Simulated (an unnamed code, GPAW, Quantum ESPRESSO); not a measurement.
# The valence band of TlCl as photoemission sees it, part 7 of 7

What would valence photoemission of TlCl look like, and what sets its shape?

unnamed code, Quantum ESPRESSO 7.5 and GPAW 26.7.0; DFT, PBE, plane-wave PAW, default files, scalar-relativistic (the session's first sound run).

So far, pressure (GPa): step 2 (the base run, PBE) 1.29; step 3 (with spin–orbit coupling, PBE spin-orbit) 1.11; step 4 (with PBEsol) -1.35; step 5 (a coarser DOS mesh, PBE) 1.29; step 6 (the same cell in Quantum ESPRESSO) 0.429.

The database entry behind the starting cell differs from later determinations by our own check (0.1 to 0.3 % short, probably kX units), so it need not match the best structure at ambient conditions.

## (10) The same cell in GPAW

This step: DFT, PBE, PAW datasets of GPAW, plane waves, scalar-relativistic (GPAW 26.7.0).

GPAW, with its own PAW datasets and plane waves, is a further check on the main run's cell.

The input, run.py:

```python
import json
import numpy as np
from ase import Atoms
from ase.parallel import paropen
from gpaw import GPAW, PW, FermiDirac, Mixer, MixerDif, setup_paths

atoms = Atoms(['Tl', 'Cl'],
              cell=[[3.834, 0.0, 0.0], [0.0, 3.834, 0.0], [0.0, 0.0, 3.834]],
              scaled_positions=[[0.0, 0.0, 0.0], [0.5, 0.5, 0.5]],
              pbc=(True, True, True))
params = dict(mode=PW(420),
              xc='PBE',
              kpts={'size': (8, 8, 8), 'gamma': True},
              occupations=FermiDirac(0.02),
              nbands=-8,
              maxiter=200,
              txt='gs.txt')
atoms.calc = calc = GPAW(**params)
atoms.get_potential_energy()
ef = calc.get_fermi_level()
nk, ns = len(calc.get_ibz_k_points()), calc.get_number_of_spins()
out = dict(free=atoms.get_potential_energy(force_consistent=True), ef=ef, nel=calc.get_number_of_electrons(), cell=atoms.cell[:], frac=atoms.get_scaled_positions(wrap=False),
           eig=[[calc.get_eigenvalues(k, s) for k in range(nk)] for s in range(ns)], forces=atoms.get_forces(apply_constraint=False))
dense = calc.fixed_density(kpts={'size': (10, 10, 10), 'gamma': True}, txt='dos.txt')
out['eig_dense'] = [[dense.get_eigenvalues(k, s) for k in range(len(dense.get_ibz_k_points()))] for s in range(ns)]
dos = dense.dos(shift_fermi_level=False)
e = ef + np.arange(-28, 12, 0.05)
out['e'], out['dos'] = e - ef, dos.raw_dos(e, width=0.1)
kpts = [[0.0, 0.0, 0.0], [0.0, 0.033333, 0.0], [0.0, 0.066667, 0.0], [0.0, 0.1, 0.0], ..., [0.5, 0.5, 0.0]]  # list cut here
bands = calc.fixed_density(kpts=kpts, symmetry='off', txt='bands.txt', convergence={'bands': -2})
out['band_e'] = [[bands.get_eigenvalues(k, s) for k in range(len(kpts))] for s in range(ns)]
with paropen('out.json', 'w') as f:
    json.dump(out, f, default=lambda a: a.tolist())
```

On the command line:

```sh
$ OMP_NUM_THREADS=1 mpirun -n 4 gpaw python run.py > run.log
```

Numbers of over 12 decimals in the logs are rounded to 6 here.

Output:

```text
__  _  _
 | _ |_)|_||  |
 |__||  | ||/\| - 26.7.0

units:  Angstrom and eV
cores:  4
OpenMP: True

Versions:

Paths:

Git-hashes:

OMP_NUM_THREADS: 1

Environment variables:
  GPAW_CPUPY:          False
  GPAW_DEBUG:          False
  GPAW_MPI_BACKEND:    cgpaw
  GPAW_MPI_OPTIONS:    None
  GPAW_NO_C_EXTENSION: False
  GPAW_NO_GPU_MPI:     False
  GPAW_TRACE:          False
  GPAW_USE_GPUS:       False

Input parameters:
  mode=PW(ecut=420.0),
  kpts=MonkhorstPack(size=(8, 8, 8), gamma=True),
  maxiter=200,
  nbands=-8,
  occupations=Occupations(name='fermi-dirac', width=0.02, fixmagmom=False),
  xc=XC(name='PBE')

Diagonalizing LCAO Hamiltonian
Converting LCAO to pw mode
   .--------.
  /|        |
 * |        |
 | |  Cl    |
 | |        |
 | .--------.
 |/        /
 Tl-------*

Atoms  # Å, Bohr magnetons
|   | symbol |        x |        y |        z |    initial magnetic moments |
|---|--------|----------|----------|----------|-----------------------------|
| 0 |     Tl | 0.000000 | 0.000000 | 0.000000 | ( 0.0000,  0.0000,  0.0000) |
| 1 |     Cl | 1.917000 | 1.917000 | 1.917000 | ( 0.0000,  0.0000,  0.0000) |

Unit cell  # Å
| periodic |        x |        y |        z |  lengths |    angles |
|----------|----------|----------|----------|----------|-----------|
|      yes | 3.834000 | 0.000000 | 0.000000 | 3.834000 | 90.000000 |
|      yes | 0.000000 | 3.834000 | 0.000000 | 3.834000 | 90.000000 |
|      yes | 0.000000 | 0.000000 | 3.834000 | 3.834000 | 90.000000 |

Number of symmetries: 48
Symmetry operations  # r_c * U_cc + t_c -> r_c
|    | kind |            matrix            |
|----|------|------------------------------|
|  0 |  E   |  1, 0, 0,  0, 1, 0,  0, 0, 1 |
|  1 |  σ   |  1, 0, 0,  0, 1, 0,  0, 0,-1 |
|  2 |  σ   |  1, 0, 0,  0, 0, 1,  0, 1, 0 |
|  3 |  C4  |  1, 0, 0,  0, 0, 1,  0,-1, 0 |
|  4 |  C4  |  1, 0, 0,  0, 0,-1,  0, 1, 0 |
|  5 |  σ   |  1, 0, 0,  0, 0,-1,  0,-1, 0 |
|  6 |  σ   |  1, 0, 0,  0,-1, 0,  0, 0, 1 |
|  7 |  C2  |  1, 0, 0,  0,-1, 0,  0, 0,-1 |
|  8 |  σ   |  0, 1, 0,  1, 0, 0,  0, 0, 1 |
|  9 |  C2  |  0, 1, 0,  1, 0, 0,  0, 0,-1 |
| 10 |  C3  |  0, 1, 0,  0, 0, 1,  1, 0, 0 |
| 11 |  S6  |  0, 1, 0,  0, 0, 1, -1, 0, 0 |
| 12 |  S6  |  0, 1, 0,  0, 0,-1,  1, 0, 0 |
| 13 |  C3  |  0, 1, 0,  0, 0,-1, -1, 0, 0 |
| 14 |  C4  |  0, 1, 0, -1, 0, 0,  0, 0, 1 |
| 15 |  S4  |  0, 1, 0, -1, 0, 0,  0, 0,-1 |
| 16 |  C3  |  0, 0, 1,  1, 0, 0,  0, 1, 0 |
| 17 |  S6  |  0, 0, 1,  1, 0, 0,  0,-1, 0 |
| 18 |  σ   |  0, 0, 1,  0, 1, 0,  1, 0, 0 |
| 19 |  C4  |  0, 0, 1,  0, 1, 0, -1, 0, 0 |
| 20 |  C2  |  0, 0, 1,  0,-1, 0,  1, 0, 0 |
| 21 |  S4  |  0, 0, 1,  0,-1, 0, -1, 0, 0 |
| 22 |  S6  |  0, 0, 1, -1, 0, 0,  0, 1, 0 |
| 23 |  C3  |  0, 0, 1, -1, 0, 0,  0,-1, 0 |
| 24 |  S6  |  0, 0,-1,  1, 0, 0,  0, 1, 0 |
| 25 |  C3  |  0, 0,-1,  1, 0, 0,  0,-1, 0 |
| 26 |  C4  |  0, 0,-1,  0, 1, 0,  1, 0, 0 |
| 27 |  σ   |  0, 0,-1,  0, 1, 0, -1, 0, 0 |
| 28 |  S4  |  0, 0,-1,  0,-1, 0,  1, 0, 0 |
| 29 |  C2  |  0, 0,-1,  0,-1, 0, -1, 0, 0 |
| 30 |  C3  |  0, 0,-1, -1, 0, 0,  0, 1, 0 |
| 31 |  S6  |  0, 0,-1, -1, 0, 0,  0,-1, 0 |
| 32 |  C4  |  0,-1, 0,  1, 0, 0,  0, 0, 1 |
| 33 |  S4  |  0,-1, 0,  1, 0, 0,  0, 0,-1 |
| 34 |  S6  |  0,-1, 0,  0, 0, 1,  1, 0, 0 |
| 35 |  C3  |  0,-1, 0,  0, 0, 1, -1, 0, 0 |
| 36 |  C3  |  0,-1, 0,  0, 0,-1,  1, 0, 0 |
| 37 |  S6  |  0,-1, 0,  0, 0,-1, -1, 0, 0 |
| 38 |  σ   |  0,-1, 0, -1, 0, 0,  0, 0, 1 |
| 39 |  C2  |  0,-1, 0, -1, 0, 0,  0, 0,-1 |
| 40 |  σ   | -1, 0, 0,  0, 1, 0,  0, 0, 1 |
| 41 |  C2  | -1, 0, 0,  0, 1, 0,  0, 0,-1 |
| 42 |  C2  | -1, 0, 0,  0, 0, 1,  0, 1, 0 |
| 43 |  S4  | -1, 0, 0,  0, 0, 1,  0,-1, 0 |
| 44 |  S4  | -1, 0, 0,  0, 0,-1,  0, 1, 0 |
| 45 |  C2  | -1, 0, 0,  0, 0,-1,  0,-1, 0 |
| 46 |  C2  | -1, 0, 0,  0,-1, 0,  0, 0, 1 |
| 47 |  i   | -1, 0, 0,  0,-1, 0,  0, 0,-1 |

BZ-sampling:
  Number of BZ points: 512
  Number of IBZ points: 35

  Monkhorst-Pack size: [8, 8, 8]
  Monkhorst-Pack shift: [0.0625, 0.0625, 0.0625]

K-points  # in reciprocal-cell coordinates
|     |                                coordinates |     weight |
|-----|--------------------------------------------|------------|
|   0 | (  0.00000000,   0.00000000,   0.00000000) | 0.00195312 |
|   1 | (  0.12500000,   0.00000000,   0.00000000) | 0.01171875 |
|   2 | (  0.12500000,   0.12500000,   0.00000000) | 0.02343750 |
|   3 | (  0.12500000,   0.12500000,   0.12500000) | 0.01562500 |
|   4 | (  0.25000000,   0.00000000,   0.00000000) | 0.01171875 |
|   5 | (  0.25000000,   0.12500000,   0.00000000) | 0.04687500 |
|   6 | (  0.25000000,   0.12500000,   0.12500000) | 0.04687500 |
|   7 | (  0.25000000,   0.25000000,   0.00000000) | 0.02343750 |
|   8 | (  0.25000000,   0.25000000,   0.12500000) | 0.04687500 |
|   9 | (  0.25000000,   0.25000000,   0.25000000) | 0.01562500 |
| ... |                                            |            |
|  34 | (  0.50000000,   0.50000000,   0.50000000) | 0.00195312 |

Plane wave coefficients: 1141
Cutoff: 420.0 eV

Spin-components: 1 (collinear spins)
Bands:           18
Projectors:      11
Spin-degeneracy: 2
Datatype:        complex128

  Storage: CPU
  Wave functions: 11_501_280 bytes (2_875_320 per core)
  Projectors: 14_057_120 bytes (3_514_280 per core)

Parallelization:
  kpt:    4
  domain: 1
  band:   1

Density:
  Valence electrons: 20.0
  Components: 1
  Grid points: [20 20 20]
  Charge: 0.0  # |e|

Potential:
  Grid points: [20 20 20]

species:
  Tl:
    name:    Thallium
    Z:       81.0
    valence: 13
    core:    68
    charge:  0.0  # [|e|]
    file:    Tl.PBE.gz
    compensation charges:
      type: gauss
      rc: 0.38  # [Å]
      lmax: 2
    cutoffs:
      filter: 2.11  # [Å]
      core: 2.55  # [Å]
    projectors
    | kind |    occ | energy [eV] | rcut [Å] |
    |------|--------|-------------|----------|
    |   6s |  2.000 |      -9.493 |    1.212 |
    |   6p |  1.000 |      -2.379 |    1.270 |
    |   5d | 10.000 |     -15.517 |    1.191 |
    |    s |        |      17.718 |    1.212 |
    |    p |        |      24.832 |    1.270 |
    |    d |        |      11.695 |    1.191 |

    Using partial waves for Tl as LCAO basis

  Cl:
    name:    Chlorine
    Z:       17.0
    valence: 7
    core:    10
    charge:  0.0  # [|e|]
    file:    Cl.PBE.gz
    compensation charges:
      type: gauss
      rc: 0.25  # [Å]
      lmax: 2
    cutoffs:
      filter: 1.40  # [Å]
      core: 1.49  # [Å]
    projectors
    | kind |    occ | energy [eV] | rcut [Å] |
    |------|--------|-------------|----------|
    |   3s |  2.000 |     -20.689 |    0.794 |
    |   3p |  5.000 |      -8.594 |    0.794 |
    |    s |        |       6.523 |    0.794 |
    |    p |        |      18.617 |    0.794 |
    |    d |        |       0.000 |    0.794 |

    Using partial waves for Cl as LCAO basis

Reference energy: -562599.929667  # eV

eigensolver:
  PPCG
  Converge bands: occupied
  niter=2

density mixing:
  MSR1-Mixer
  Pratt-step length: 0.05
  Maximum mixing coefficient: 0.75
  Old densities: 10
  SVD Regularization: 0.005
  Good broyden scale: 1.0
  Trust region scale: 1.0
  Backstep threshold: 4.0
  History deletion threshold: 6.0
  Fourier metric: weight=20.0, sigma=0.015

occupation numbers:
  Fermi-Dirac:
    width: 0.0200  # eV

poisson solver:
  ecut: 3360.0  # eV

xc functional:
  name: PBE with 2 nearest neighbor stencil

convergence criteria:
- Maximum [total energy] change in last 3 cyles: 0.0005 eV / valence electron
- Maximum integral of absolute [dens]ity change: 0.0001 electrons / valence electron
- Maximum integral of absolute [eigenst]ate change: 4e-08 eV^2 / valence electron
maximum number of iterations: 200

SCF iterations
|iter     |      energy | eigst |  dens |
|---------|-------------|-------|-------|
|iter:   1|   -6.489701 | -0.83 |       |
|iter:   2|   -6.411914 | -2.52 | -1.31 |
|iter:   3|   -6.133779 | -1.85 | -1.35 |
|iter:   4|   -6.132133 | -3.85 | -1.88 |
|iter:   5|   -6.132363c| -4.49 | -2.26 |
|iter:   6|   -6.132401c| -5.95 | -3.12 |
|iter:   7|   -6.132410c| -6.83 | -3.53 |
|iter:   8|   -6.132410c| -8.05c| -4.64c|

Converged in 8 steps
Energy contributions relative to reference atoms: (reference = -562599.929667)

Energy contributions:
  Kinetic:          13.338954
  Coulomb:         -13.706649
  Zero:              0.116746
  External:          0.000000
  Xc:               -5.881462
  Entropy:          -0.000000
  Spinorbit:         0.000000
  ----------------------------
  Free energy:      -6.132410
  Extrapolated:     -6.132410

dipole moment: (-15.887719, -15.887719, -15.887719)  # |e|*Ang

Fermi level: 4.186
Eigenvalues  # (at kpt = [0.000, 0.000, 0.000])
| band index |      eig [eV] | occ [0-2] |
|------------|---------------|-----------|
|          0 |       -10.502 |     2.000 |
|        ... |               |           |
|          2 |        -6.650 |     2.000 |
|          3 |        -6.406 |     2.000 |
|          4 |        -6.406 |     2.000 |
|          5 |        -6.406 |     2.000 |
|          6 |        -1.235 |     2.000 |
|          7 |         1.745 |     2.000 |
|          8 |         1.745 |     2.000 |
|          9 |         1.745 |     2.000 |
|         10 |        11.052 |     0.000 |
|         11 |        11.052 |     0.000 |
|         12 |        11.052 |     0.000 |
|         13 |        11.077 |     0.000 |
|         14 |        11.077 |     0.000 |
|         15 |        15.848 |     0.000 |
|         16 |        17.195 |     0.000 |
|         17 |        17.195 |     0.000 |

Gap: 2.030 eV
Transition (v -> c):
  (s=0, k=20, n=9, [0.50, 0.00, 0.00]) -> (s=0, k=20, n=10, [0.50, 0.00, 0.00])
No difference between direct/indirect transitions

Forces  # eV/Ang
|        x |        y |       z |
|----------|----------|---------|
|  0.00000 |  0.00000 | 0.00000 |  # Tl   0
| -0.00000 | -0.00000 | 0.00000 |  # Cl   1

  Forces:  0.018  #

Max RSS: 213.516  # MiB
```

This step gave:

| Property | Result |
| --- | --- |
| free energy | -6.132 eV |
| Fermi energy | 4.186 eV |
| gap on the path | 2.030 eV |
| least direct gap on the path | 2.030 eV |
| gap from the DOS mesh | 2.030 eV |

Electronic bands along the path, in eV, zero at the valence-band maximum; v1 is the highest filled band, c1 the lowest empty one:

| point | v4 | v3 | v2 | v1 | c1 | c2 | c3 |
| --- | --- | --- | --- | --- | --- | --- | --- |
| Γ | -4.54 | -1.56 | -1.56 | -1.56 | 7.75 | 7.75 | 7.75 |
| X | -5.44 | -1.12 | -1.12 | 0.00 | 2.03 | 6.49 | 6.49 |
| M | -3.33 | -3.02 | -3.02 | -1.08 | 4.83 | 4.83 | 8.38 |
| Γ | -4.54 | -1.56 | -1.56 | -1.56 | 7.75 | 7.75 | 7.75 |
| R | -2.12 | -2.04 | -2.04 | -2.04 | 2.48 | 2.48 | 2.48 |
| X | -5.44 | -1.12 | -1.12 | 0.00 | 2.03 | 6.49 | 6.49 |
| jump to R | -2.12 | -2.04 | -2.04 | -2.04 | 2.48 | 2.48 | 2.48 |
| M | -3.33 | -3.02 | -3.02 | -1.08 | 4.83 | 4.83 | 8.38 |

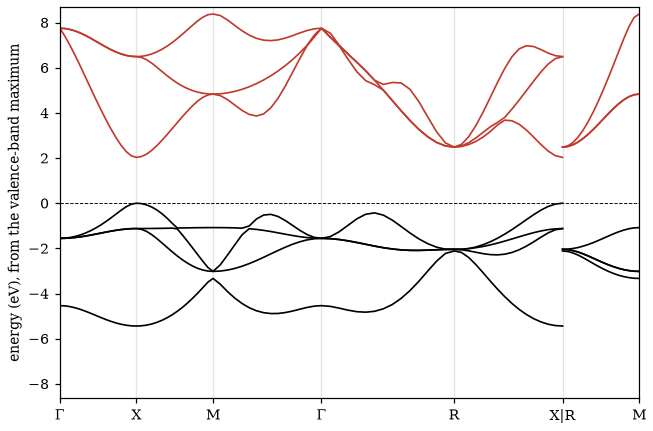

Electronic bands along the path; lines of filled and empty bands in two colours.

The DOS has structure finer than the step of the table below, so its rows give means over 1 eV, whole bins alone (the curve runs from -15.0 to 7.93 eV). Peaks (eV: height): -13.5: 6.36, -9.8: 42.0.

Table of DOS by E, zero at the valence-band maximum; means over each step:

| E (eV) | DOS (states/eV/cell) |
| --- | --- |
| -14 | 1.07 |
| -13 | 0.926 |
| -12 | 0 |
| -11 | 0 |
| -10 | 9.95 |
| -9 | 0.0517 |
| -8 | 0 |
| -7 | 0 |
| -6 | 0.00423 |
| -5 | 1.26 |
| -4 | 0.561 |
| -3 | 0.656 |
| -2 | 2.59 |
| -1 | 2.56 |
| 0 | 0.367 |
| 1 | 0 |
| 2 | 0.0401 |
| 3 | 0.697 |
| 4 | 1.59 |
| 5 | 1.19 |
| 6 | 0.977 |
| 7 | 1.38 |

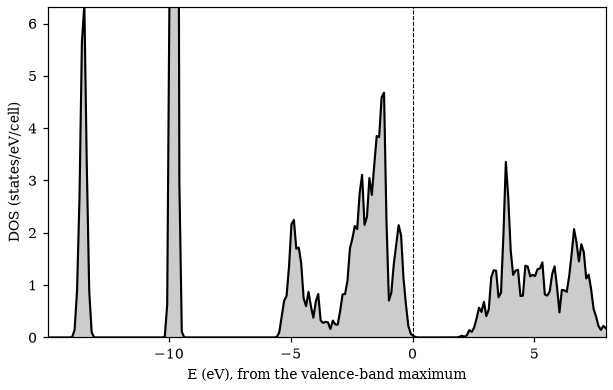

DOS against E. The peaks of deep states run off the scale.

## (11) Cross-check between programs

Each program ran the same cell and functional with its own potentials and basis. Levels are from each run's zero of energy.

| quantity | unnamed code | QE | GPAW |
| --- | --- | --- | --- |
| gap on the path (eV) | 2.08 | 2.08 | 2.03 |

## (12) Other settings

This step: DFT, PBE, plane-wave PAW, default files, scalar-relativistic; changed: kpoints.mp_grid.grid = [6, 6, 6], scf.lower_state_search = "light" (unnamed code).

Other settings are tried.

The input, input.yaml:

```yaml
crystal:
  lattice:
    - [3.834, 0.0, 0.0]
    - [0.0, 3.834, 0.0]
    - [0.0, 0.0, 3.834]
  atoms:
    - { symbol: Tl, position: [0.0, 0.0, 0.0] }
    - { symbol: Cl, position: [0.5, 0.5, 0.5] }
kpoints:
  mp_grid: { grid: [6, 6, 6] }
scf:
  occupations: { method: fermi_dirac, width: 0.02 }
  n_extra_bands: 8
  lower_state_search: light
hamiltonian:
  xc: pbe
  pseudopotentials: { kind: paw }
output:
  forces: true
  stress: true
  dos:
    projected: true
    de: 0.05
    e_range: [-28, 12]
    nscf_kmesh: { grid: [12, 12, 12] }
```

On the command line:

```sh
$ dft run input.yaml --threads 4 --pin off --max-ram 8192MiB --backend cpu --events-out ev --progress --plain --runs-dir out
```

Output:

```text
[...]
Crystal: 2 atoms, lattice volume = 56.358 Å³
Basis set: ecut = 420 eV, 1141 PW (Γ), exchange–correlation on 54×54×54 points (8 copies of the dense FFT grid, shifted against one another)
Bands: 18, of which v1, the nominal top of the filled ones, is band 10 counted from 1 (9 counted from 0)
Symmetry: 48 space group operations
[...]
k-points: 20 of 216
[...]
SCF iter   1: F=—  HF=-12525.598256 eV  |F-HF|=—  |Δ(HF+E_count)|=         —  Δρ=4.22e-4  dr2=1.11e-4  ethr=1.77e-3  ⟨swp⟩=7.2  Hψ=1964  notcnv=0  defer=1
[...]
SCF iter   8: F=-12525.598256 eV  HF=-12525.598256 eV  |F-HF|=6.78e-9  |Δ(HF+E_count)|=   3.21e-8  Δρ=3.13e-6  dr2=9.08e-9  ethr=5.00e-10  ⟨swp⟩=7.8  Hψ=1490  notcnv=0
SCF 1 converged in 8 iterations: F = -12525.598256 eV  dr2 = 9.08e-9
[...]
SCF converged after 8 iterations
Free energy (F): -12525.598256 eV
[...]
Internal energy: -12525.598256 eV  (E = F + TS)
E sigma→0 (E₀):  -12525.598256 eV
Fermi energy:    6.254397 eV
[...]
--- Stress (GPa, compression-positive) ---
        1.293551       0.000000       0.000000
       -0.000000       1.293551       0.000000
        0.000000      -0.000000       1.293551
  P = ⅓ Tr σ = 1.2936 GPa (12.936 kbar)
--- Band table (eV; the first three rows and the last of 20) ---
  k-point 0: bands = [... 6 lower, 0.6618, 3.6828, 3.6828, 3.6828, 13.0061, 13.0061, 13.0344, 13.0344, ... 4 higher]
  k-point 1: bands = [... 6 lower, 0.4205, 3.7846, 3.7846, 3.9115, 10.8557, 12.7132, 12.7132, 13.1716, ... 4 higher]
  k-point 2: bands = [... 6 lower, -0.0236, 4.0000, 4.0000, 4.5734, 8.5494, 12.0787, 12.0787, 13.6074, ... 4 higher]
  k-point 19: bands = [... 6 lower, 3.0662, 3.1929, 3.1929, 3.1929, 7.7492, 7.7492, 7.7492, 18.0492, ... 4 higher]
```

Wall time 1 s (4 threads); peak memory 0.3 GiB.

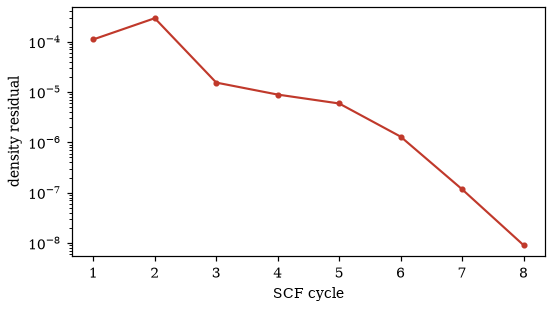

Residual by cycle in this run.

The setting was moved on purpose (kpoints.mp_grid.grid = [6, 6, 6] and scf.lower_state_search = "light"), yet the run converged, and its energy lies within 1 meV an atom of the base run's, at the same geometry.

The two runs compared:

| quantity | this run | sound run | difference |
| --- | --- | --- | --- |
| free energy (eV) | -12525.60 | -12525.60 | 3.2e-4 |
| energy at zero smearing (eV) | -12525.60 | -12525.60 | 3.2e-4 |
| Fermi energy (eV) | 6.2544 | 6.2541 | 2.6e-4 |
| pressure (GPa) | 1.2936 | 1.2875 | 0.00607 |
| gap on the k-mesh (eV) | 2.0749 | 2.0752 | -2.9e-4 |

## (13) What came out

| Quantity | Value |
| --- | --- |
| least gap on the mesh and the path | 2.08 eV |
| strongest listed peak within 13 eV of the zero, at 1486.7 eV | 9.8 eV binding, mostly Tl 5d |
| strongest listed peak within 13 eV of the zero, at 21.2 eV | 1.3 eV binding, mostly Cl 3p |
| Tl 5d centre of the filled part | -9.76 eV (10.0 states an atom) |
| PBE (2.3 s on 4 threads) | gap 2.08 eV, highest Al Kα peak within 13 eV at 9.8 eV (Tl 5d) |
| spin–orbit (16 s on 4 threads) | gap 1.60 eV, highest Al Kα peak within 13 eV at 8.9 eV (Tl 5d) |
| PBEsol (1.8 s on 4 threads) | gap 1.93 eV, highest Al Kα peak within 13 eV at 9.7 eV (Tl 5d) |
| coarse-dos (0.78 s on 4 threads) | gap 2.08 eV on a coarse mesh, an upper bound, highest Al Kα peak within 13 eV at 9.8 eV (Tl 5d) |
| qe | gap 2.08 eV, highest Al Kα peak within 13 eV at 9.8 eV (Tl 5d) |

In words: TlCl is an insulator or semiconductor at the base level (gap 2.08 eV), and its valence spectrum changes with photon energy as the shells' cross sections do. At 1486.7 eV the valence spectrum has its highest listed peak within 13 eV at 9.8 eV (Tl 5d). The shell named is the one with most of the intensity, cross sections included, not always the one with most states there. With spin-orbit coupling on, the gap on the path moves from 2.08 to 1.60 eV. With PBEsol, the gap on the path moves from 2.08 to 1.93 eV. With coarser mesh for the DOS, the gap stays within 0.02 eV. The plane-wave programs agree on the gap on the path to 0.05 eV. At 21.2 eV the area is led by Cl 3p (95 %), at 8047.8 eV by Tl 5d (85 %), a shell that the model's window at 21.2 eV leaves out. Kohn–Sham levels aren't quasiparticle energies, so peak positions are approximate. Semilocal functionals underbind filled localised shells, so the Tl 5d peak should lie deeper in a measurement, and spin–orbit coupling splits d and f lines of heavy atoms. Each run has its own recipe for the spectra (widths, photon energies, in some runs the light), so peak heights and places can differ between runs for that reason too. Semilocal Kohn–Sham gaps are too small as a rule.

[Logs are printed without paths, hosts, clocks, repeated set-up lines and the standing remarks that a program may print on its own settings, such as how far it seeks lower states.]

[Hosts, paths, dates, database ids (printed as entryN), source tags and the programs' standing remarks are cut or masked in the printed files.]

[Maps of the electrostatic potential energy from the unnamed code leave out the sawtooth potential of an applied field or a dipole correction, so their vacuum need not be flat; work functions include it.]

[Peak lists hold at most the 14 tallest peaks of each spectrum; further lines can be left out.]
